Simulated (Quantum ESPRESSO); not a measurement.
# Vibrational modes of CO₂

CO₂, orthorhombic, space group Cmce (No. 64). The arrows show how the atoms move in three of the vibrations at the zone centre; half a period later all arrows turn round. Modes computed with LDA in Quantum ESPRESSO (a plane-wave cutoff of 1143 eV and 8 × 8 × 4 k-points), at the computed lattice constants.

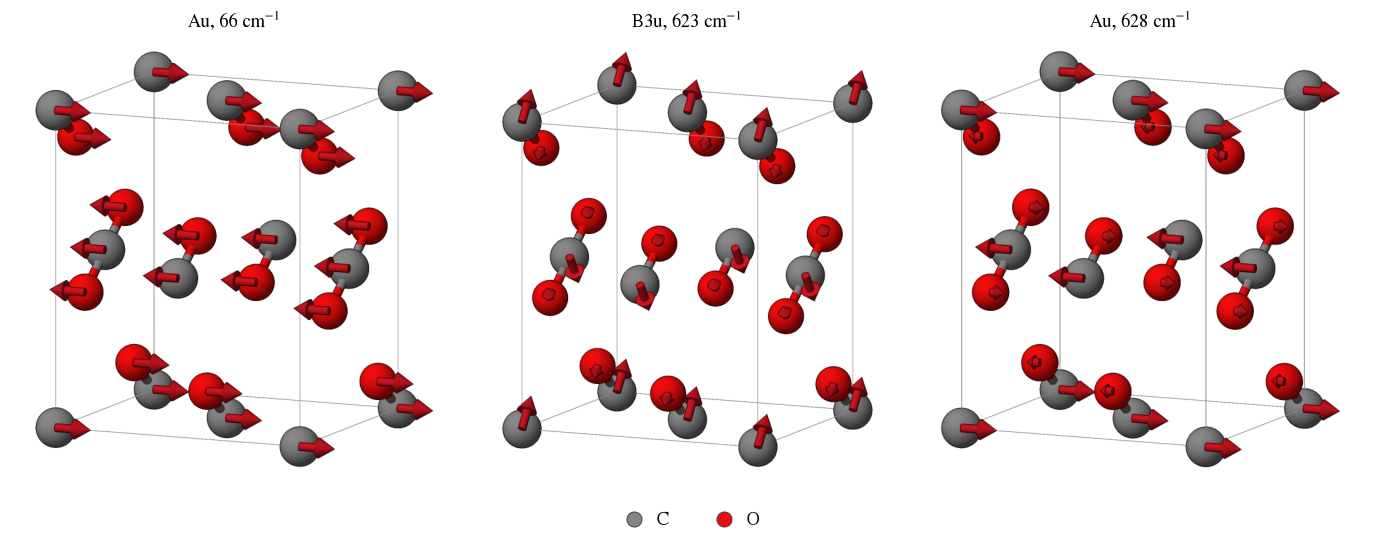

The Au mode at 66 cm⁻¹: O has 73 % of the kinetic energy. The B3u mode at 623 cm⁻¹: C has 72 % of the kinetic energy. It absorbs infrared light. The Au mode at 628 cm⁻¹: C has 73 % of the kinetic energy. The electric field that a polar vibration sets up near the zone centre splits off a longitudinal mode at a higher frequency, which isn't drawn here.

Whether CO₂ takes this structure at room conditions isn't tested here.

Wall times in the study that this comes from, which may hold more runs than are used here (LDA, CO2, 6 atoms, k-mesh 8×8×4, cutoff 84 Ry), on shared hosts:

| program | run | hardware | wall time |
| --- | --- | --- | --- |
| Quantum ESPRESSO's pw.x | SCF | 4 MPI ranks of Arm Neoverse V2 | 38 s |
| Quantum ESPRESSO's ph.x | phonons by linear response | 4 MPI ranks of Arm Neoverse V2 | 53 min |
| Quantum ESPRESSO's dynmat.x | zone-centre modes, IR and Raman | 1 thread of Arm Neoverse V2 | 0.49 s |

Each time is that of one step. Some steps read the files of earlier runs, which need not all be listed here.

[This study's Quantum ESPRESSO runs used a patched development version (8.0dev).]
